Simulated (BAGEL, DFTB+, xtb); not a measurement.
## How methods differ on C5H5N (SMILES c1ccncc1)

The species is C5H5N (11 atoms), meant as a singlet with charge 0. SMILES: `c1ccncc1`. Geometry: relaxed at PBE0-D4/def2-TZVP.

```xyz
11

C    -0.6677   -0.7658   -0.6145
C    -0.4214   -0.9650    0.7338
C     0.3652   -0.0402    1.4051
N     0.8984    1.0303    0.8268
C     0.6544    1.2096   -0.4667
C    -0.1179    0.3464   -1.2302
H    -1.2774   -1.4650   -1.1756
H    -0.8290   -1.8196    1.2603
H     0.5772   -0.1678    2.4633
H     1.0999    2.0912   -0.9199
H    -0.2816    0.5459   -2.2824
```

Quantity: the dipole moment, in D. The values are calculated.

**The experiment to reproduce.** NIST CCCBDB gives the dipole moment of the gas as 2.19 D.

```csv
level,kind,program,value (D),computed − measured
DFTB1,semi-empirical,DFTB+,2.49,+0.30
DFTB2,semi-empirical,DFTB+,1.07,-1.12
GFN2-xTB,semi-empirical,xtb,2.14,-0.05
GFN1-xTB,semi-empirical,xtb,2.26,+0.07
HF/6-31G (density fitting with svp-jkfit),Hartree–Fock,BAGEL,2.68,+0.49
HF/def2-SV(P) (density fitting with svp-jkfit),Hartree–Fock,BAGEL,2.30,+0.11
HF/cc-pVDZ (density fitting with cc-pvqz-jkfit),Hartree–Fock,BAGEL,2.18,-0.01
HF/cc-pVDZ (density fitting with cc-pvtz-jkfit),Hartree–Fock,BAGEL,2.18,-0.01
HF/cc-pVDZ (density fitting with svp-jkfit),Hartree–Fock,BAGEL,2.18,-0.01
HF/def2-SVP (density fitting with svp-jkfit),Hartree–Fock,BAGEL,2.30,+0.11
```

Nearest: HF/cc-pVDZ (density fitting with cc-pvqz-jkfit) (-0.01 D), HF/cc-pVDZ (density fitting with cc-pvtz-jkfit) (-0.01 D), HF/cc-pVDZ (density fitting with svp-jkfit) (-0.01 D); farthest: DFTB2 (-1.12 D). The measured dipole is a vibrational average, so differences of a few hundredths of a debye mean little. Computed less measured by kind, in D (cc-pVDZ rows): semi-empirical -1.12 to +0.30; Hartree–Fock -0.01 to -0.01. Sets without polarisation functions give poor dipoles. Without the sets that lack polarisation functions the rows with a basis span only 2.18 to 2.30 D.

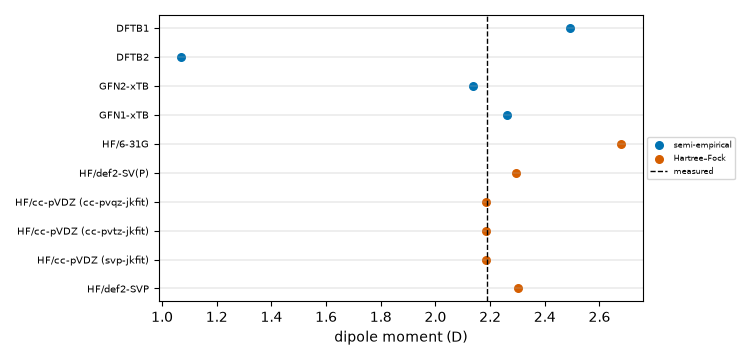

The values of the table, level by level.

Wall time of the runs with 11 atoms in the input: DFTB+ (2 runs), 0.04 s each on one thread of AMD EPYC 9R45 (Zen 5). Each time covers all that its run computed. The hosts were shared, so the times are rough.
